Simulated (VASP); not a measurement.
# Electron bands of CO₂, by element

CO₂ (space group I4̄2d, No. 122); a = 3.949 Å and c = 6.028 Å. Computed with LDA in VASP (9 × 9 × 9 k-points). The size of the dots shows how much of each state lies on each element, as shares of the weight projected on atoms.

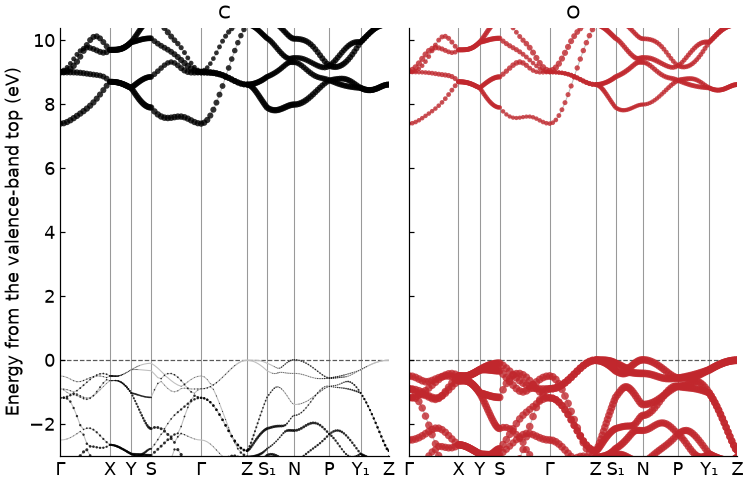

At the valence-band top, at N, 96 % of the weight lies on O and 4 % on C. At the conduction-band bottom, at Γ, 65 % of the weight lies on C and 35 % on O. Along this path the valence-band top lies at N and the conduction-band bottom at Γ. That makes an indirect gap of 7.38 eV. Vertical transitions start at 7.89 eV, at Γ. Another maximum, at Z, lies only 14 meV lower. LDA as a rule gives too small a gap, so the measured one is probably larger.

Cost of the run (VASP, SCF and bands, LDA, CO2, 6 atoms, k-mesh 9×9×9, cutoff 520 eV): 22 s of wall time on 4 MPI ranks of Intel Xeon 6975P-C (Granite Rapids), shared host.
